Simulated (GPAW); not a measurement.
# The Cl K edge of CaCl₂

CaCl₂, cubic, space group Fm3̄m (No. 225); a = 6.710 Å. The absorbing Cl atom has four Ca at 2.91 Å and six Cl at 3.35 Å as nearest neighbours. The Cl K edge was computed with LDA in GPAW, from dipole transitions into the empty bands. One of the 12 atoms of the repeated cell carries a full core hole. Each line is drawn as a Gaussian of 0.9 eV full width that widens to 3.5 eV at 25 eV.

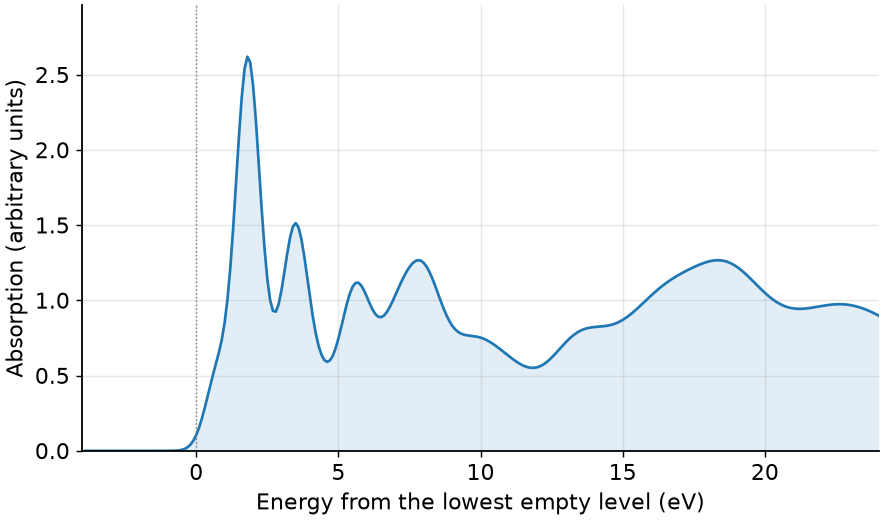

The dipole rule lets the 1s electron go into empty p states of the Cl atom alone. The strongest maximum lies 1.8 eV above the lowest empty level, with others at 3.5 eV, 5.7 eV, 7.8 eV, 18.3 eV and 22.6 eV. It climbs through half its greatest height at 1.2 eV. The cell is small for a core hole: its images are 6.7 Å away. The run says nothing on whether this crystal structure is the stable one.

Wall times of the underlying runs (GPAW, LDA, CaCl2, cutoff 430 eV), all on 4 MPI ranks of Intel Xeon Platinum 8488C (Sapphire Rapids), shared host:

| run | atoms | k-mesh | spectrum's k-mesh | empty bands | core hole | wall time |
| --- | --- | --- | --- | --- | --- | --- |
| SCF | 3 | 7×7×7 | – | – | – | 5.3 s |
| core-level spectrum | 12 | 3×3×3 | 4×4×4 | 182 | FCH | 91 s |
